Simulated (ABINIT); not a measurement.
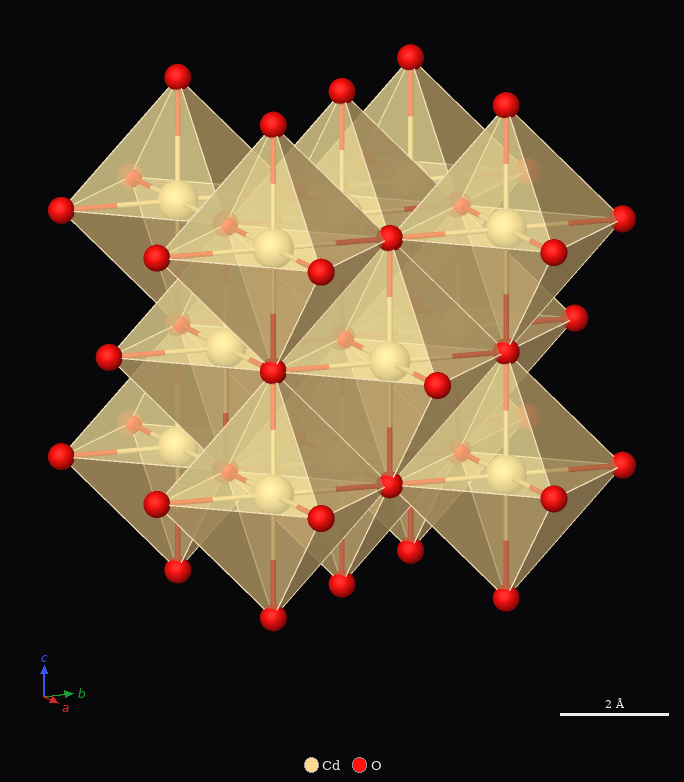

*The structure (polyhedral view of the cell 4 times as large as that of the calculation, set on its symmetry axes, seen slightly off an axis; polyhedra are completed across the faces of the cell).*

**Positron calculation, with input and output: CdO (part 1 of 2)**

The run: positron calculation of CdO (Fm-3m, 2 atoms in the cell). Method and program: Kohn-Sham DFT of a periodic cell, PBEsol, JTH PAW PBE v2.0, no spin polarisation (ABINIT 10.8.3).

The structure derives from an entry of the Crystallography Open Database.

**The input**
```
# Datasets
ndtset 2

# Pseudopotentials
pp_dirpath "./"
pseudos "Cd.GGA_PBE-JTH.xml, O.GGA_PBE-JTH.xml"

# Structure
acell 3*1.0
rprim
     0.0000000000     4.4399115298     4.4399115298
     4.4399115298     0.0000000000     4.4399115298
     4.4399115298     4.4399115298     0.0000000000
ntypat 2
znucl 48 8
natom 2
typat 1 2
xred
            0.0            0.0            0.0
            1/2            1/2            1/2

# Plane-wave basis
ecut 18.0
pawecutdg 36.0

# Exchange and correlation
ixc -116133

# SCF cycle
nstep 80

# Output
iomode 3
prteig 0
prtebands 0
prtwf 0

# Dataset 1: electrons
kptopt1 1
ngkpt1 7 7 7
nshiftk1 1
shiftk1 0.0 0.0 0.0
nband1 13
occopt1 3
tsmear1 0.05 eV
tolvrs1 1.0e-10
prtden1 1

# Dataset 2: positron in the electrons' density
positron2 1
ixcpositron2 11
getden2 1
kptopt2 0
nkpt2 1
kpt2 0.0 0.0 0.0
nband2 1
occopt2 2
occ2 1.0
posocc2 1.0
toldfe2 1.0e-9
optforces2 0
optstress2 0
prtden2 0
```

Run as:
```bash
abinit run.abi > log 2>&1
```

**Output**
```
.Version 10.8.3 of ABINIT
 DATASET    1 : space group Fm -3 m (#225); Bravais cF (face-center cubic)
================================================================================
 Values of the parameters that define the memory need for DATASET  1.
     intxc =       0    ionmov =       0      iscf =      17    lmnmax =      18
     lnmax =       6     mgfft =      24  mpssoang =       3    mqgrid =    3001
     natom =       2  nloc_mem =       2    nspden =       1   nspinor =       1
    nsppol =       1      nsym =      48    n1xccc =       1    ntypat =       2
    occopt =       3   xclevel =       2
       mpw =         646          nfft =       13824          nkpt =          20
 PAW method is used; the additional fine FFT grid is defined by:
   mgfftf=        36    nfftf =     46656
================================================================================
================================================================================

 DATASET    2 : space group Fm -3 m (#225); Bravais cF (face-center cubic)
================================================================================
 Values of the parameters that define the memory need for DATASET  2.
     intxc =       0    ionmov =       0      iscf =      17    lmnmax =      18
     lnmax =       6     mgfft =      24  mpssoang =       3    mqgrid =    3001
     natom =       2  nloc_mem =       2    nspden =       1   nspinor =       1
    nsppol =       1      nsym =      48    n1xccc =       1    ntypat =       2
    occopt =       2   xclevel =       2
       mpw =         305          nfft =       13824          nkpt =           1
 PAW method is used; the additional fine FFT grid is defined by:
   mgfftf=        36    nfftf =     46656
================================================================================
================================================================================

--------------------------------------------------------------------------------
------------- Echo of variables that govern the present computation ------------
--------------------------------------------------------------------------------
 -outvars: echo values of preprocessed input variables --------
            acell      1.0000000000E+00  1.0000000000E+00  1.0000000000E+00 Bohr
              amu      1.12411000E+02  1.59994000E+01
             ecut      1.80000000E+01 Hartree
           getden1          0
           getden2          1
              ixc     -116133
      ixcpositron1          1
      ixcpositron2         11
           jdtset        1    2
           kptopt1          1
           kptopt2          0
         kptrlatt        7    0    0      0    7    0      0    0    7
          kptrlen1     4.39528817E+01
          kptrlen2     3.00000000E+01
            natom           2
            nband1         13
            nband2          1
           ndtset           2
            ngfft          24      24      24
          ngfftdg          36      36      36
             nkpt1         20
             nkpt2          1
            nstep          80
             nsym          48
           ntypat           2
           occopt1          3
           occopt2          2
        optforces1          2
        optforces2          0
        optstress1          1
        optstress2          0
        pawecutdg      3.60000000E+01 Hartree
         positron1          0
         positron2          1
           prtden1          1
           prtden2          0
        prtebands           0
           prteig           0
            prtwf           0
            rprim      0.0000000000E+00  4.4399115298E+00  4.4399115298E+00
                       4.4399115298E+00  0.0000000000E+00  4.4399115298E+00
                       4.4399115298E+00  4.4399115298E+00  0.0000000000E+00
           shiftk1     0.00000000E+00  0.00000000E+00  0.00000000E+00
           shiftk2     5.00000000E-01  5.00000000E-01  5.00000000E-01
          spgroup         225
           toldfe1     0.00000000E+00 Hartree
           toldfe2     1.00000000E-09 Hartree
           tolvrs1     1.00000000E-10
           tolvrs2     0.00000000E+00
           tsmear1     1.83746611E-03 Hartree
           tsmear2     1.00000000E-02 Hartree
            typat      1  2
           useylm           1
           xangst      0.0000000000E+00  0.0000000000E+00  0.0000000000E+00
                       2.3494999984E+00  2.3494999984E+00  2.3494999984E+00
            xcart      0.0000000000E+00  0.0000000000E+00  0.0000000000E+00
                       4.4399115298E+00  4.4399115298E+00  4.4399115298E+00
             xred      0.0000000000E+00  0.0000000000E+00  0.0000000000E+00
                       5.0000000000E-01  5.0000000000E-01  5.0000000000E-01
            znucl       48.00000    8.00000

================================================================================

 chkinp: Checking input parameters for consistency, jdtset=   1.

 chkinp: Checking input parameters for consistency, jdtset=   2.

================================================================================
== DATASET  1 ==================================================================

--- !DatasetInfo
iteration_state: {dtset: 1, }
dimensions: {natom: 2, nkpt: 20, mband: 13, nsppol: 1, nspinor: 1, nspden: 1, mpw: 646, }
cutoff_energies: {ecut:  18.0, pawecutdg:  36.0, }
electrons: {nelect:   1.80000000E+01, charge:   0.00000000E+00, occopt:   3.00000000E+00, tsmear:   1.83746611E-03, }
meta: {optdriver: 0, ionmov: 0, optcell: 0, iscf: 17, paral_kgb: 0, }
...

 Real(R)+Recip(G) space primitive vectors, cartesian coordinates (Bohr,Bohr^-1):
 R(1)=  0.0000000  4.4399115  4.4399115  G(1)= -0.1126149  0.1126149  0.1126149
 R(2)=  4.4399115  0.0000000  4.4399115  G(2)=  0.1126149 -0.1126149  0.1126149
 R(3)=  4.4399115  4.4399115  0.0000000  G(3)=  0.1126149  0.1126149 -0.1126149
 Unit cell volume ucvol=  1.7504630E+02 bohr^3
 Angles (23,13,12)=  6.00000000E+01  6.00000000E+01  6.00000000E+01 degrees

 Coarse grid specifications (used for wave-functions):

 getcut: wavevector=  0.0000  0.0000  0.0000  ngfft=  24  24  24
         ecut(hartree)=     18.000   => boxcut(ratio)=   2.00134

 Fine grid specifications (used for densities):

 getcut: wavevector=  0.0000  0.0000  0.0000  ngfft=  36  36  36
         ecut(hartree)=     36.000   => boxcut(ratio)=   2.12274

--- Pseudopotential description ------------------------------------------------
- pspini: atom type   1  psp file is ./Cd.GGA_PBE-JTH.xml
 Pseudopotential format is: paw10
 basis_size (lnmax)=  6 (lmn_size= 18), orbitals=   0   0   1   1   2   2
 Spheres core radius: rc_sph= 2.50233826
 Shapefunction is BESSEL type: shapef(r,l)=aa(1,l)*jl(q(1,l)*r)+aa(2,l)*jl(q(2,l)*r)
 Radius for shape functions =  2.31074885
 Compensation charge density is not taken into account in XC energy/potential

- pspini: atom type   2  psp file is ./O.GGA_PBE-JTH.xml
 Pseudopotential format is: paw10
 basis_size (lnmax)=  4 (lmn_size=  8), orbitals=   0   0   1   1
 Spheres core radius: rc_sph= 1.41465230
 Shapefunction is SIN type: shapef(r)=[sin(pi*r/rshp)/(pi*r/rshp)]**2
 Radius for shape functions =  1.20231231
 Compensation charge density is not taken into account in XC energy/potential

   5.47665074E+02                                ecore*ucvol(ha*bohr**3)
--------------------------------------------------------------------------------

================================================================================

--- !BeginCycle
iteration_state: {dtset: 1, }
solver: {iscf: 17, nstep: 80, nline: 4, wfoptalg: 10, }
tolerances: {tolvrs: 1.00E-10, }
...

     iter   Etot(hartree)      deltaE(h)  residm     nres2
 ETOT  1  -63.597949464134    -6.360E+01 2.579E-01 1.549E+01
 ETOT  2  -63.707182500848    -1.092E-01 1.110E-01 7.056E+03
 ETOT  3  -63.668495454065     3.869E-02 1.787E-02 1.099E+01
 ETOT  4  -63.652577074716     1.592E-02 1.794E-03 6.316E-01
 ETOT  5  -63.652254476962     3.226E-04 2.554E-03 6.498E-02
 ETOT  6  -63.652226354609     2.812E-05 1.959E-03 3.798E-02
 ETOT  7  -63.652216336008     1.002E-05 6.578E-03 3.664E-02
 ETOT  8  -63.652229363741    -1.303E-05 3.146E-03 3.845E-02
 ETOT  9  -63.652242458636    -1.309E-05 9.209E-03 3.913E-02
 ETOT 10  -63.652251126909    -8.668E-06 2.728E-03 3.978E-02
 ETOT 11  -63.652260186968    -9.060E-06 4.977E-04 1.703E-04
 ETOT 12  -63.652267521432    -7.334E-06 1.573E-03 6.577E-06
 ETOT 13  -63.652267677272    -1.558E-07 5.967E-04 9.133E-07
 ETOT 14  -63.652267714379    -3.711E-08 7.547E-04 6.135E-08
 ETOT 15  -63.652267714304     7.442E-11 3.705E-04 1.143E-09
 ETOT 16  -63.652267714393    -8.853E-11 6.272E-04 3.999E-10
 ETOT 17  -63.652267714406    -1.379E-11 3.366E-04 4.758E-12

 At SCF step   17       nres2   =  4.76E-12 < tolvrs=  1.00E-10 =>converged.

 Cartesian components of stress tensor (hartree/bohr^3)
  sigma(1 1)=  8.32513630E-05  sigma(3 2)=  0.00000000E+00
  sigma(2 2)=  8.32513630E-05  sigma(3 1)=  0.00000000E+00
  sigma(3 3)=  8.32513630E-05  sigma(2 1)=  0.00000000E+00

--- !ResultsGS
iteration_state: {dtset: 1, }
comment   : Summary of ground state results
lattice_vectors:
- [  0.0000000,   4.4399115,   4.4399115, ]
- [  4.4399115,   0.0000000,   4.4399115, ]
- [  4.4399115,   4.4399115,   0.0000000, ]
lattice_lengths: [   6.27898,    6.27898,    6.27898, ]
lattice_angles: [ 60.000,  60.000,  60.000, ] # degrees, (23, 13, 12)
lattice_volume:   1.7504630E+02
convergence: {deltae: -1.379E-11, res2:  4.758E-12, residm:  3.366E-04, diffor: null, }
etotal    :  -6.36522677E+01
entropy   :   0.00000000E+00
fermie    :   2.20766561E-01
cartesian_stress_tensor: # hartree/bohr^3
- [  8.32513630E-05,   0.00000000E+00,   0.00000000E+00, ]
- [  0.00000000E+00,   8.32513630E-05,   0.00000000E+00, ]
- [  0.00000000E+00,   0.00000000E+00,   8.32513630E-05, ]
pressure_GPa:  -2.4493E+00
xred      :
- [  0.0000E+00,   0.0000E+00,   0.0000E+00, Cd]
- [  5.0000E-01,   5.0000E-01,   5.0000E-01,  O]
cartesian_forces: # hartree/bohr
- [ -0.00000000E+00,  -0.00000000E+00,  -0.00000000E+00, ]
- [ -0.00000000E+00,  -0.00000000E+00,  -0.00000000E+00, ]
force_length_stats: {min:   0.00000000E+00, max:   0.00000000E+00, mean:   0.00000000E+00, }
...

 Integrated electronic density in atomic spheres:
 ------------------------------------------------
 Atom  Sphere_radius  Integrated_density
    1        2.50234         10.41923250
    2        1.41465          4.42813622

================================================================================

 ----iterations are completed or convergence reached----
```
